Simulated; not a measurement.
# Relaxation around a Cs vacancy in CsBr

A Cs vacancy in CsBr, a crystal with space group Pm3̄m: charge state +1, in a supercell of 53 atoms. The atoms were relaxed with PBEsol.

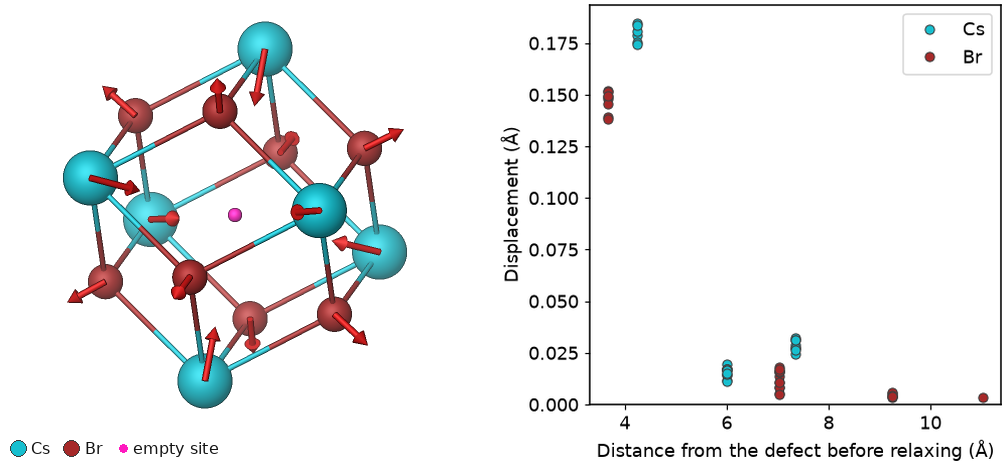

Left: the surroundings of the defect before relaxing, with arrows 8 times as long as the displacements. Right: how far each atom moves.

The nearest neighbours of the empty site are eight Br. Their distance from it grows from 3.67 to 3.82 Å on average. The largest displacement is 0.18 Å; beyond 6.4 Å, half the shortest distance between a defect and its periodic image, no atom moves by more than 0.04 Å.

Measured cost: 3.1 min on 4 threads of Arm Neoverse V1, shared host (relaxation of atoms, PBEsol, Cs26Br27, 53 atoms, charge +1, k-mesh 1×1×1, cutoff 420 eV).
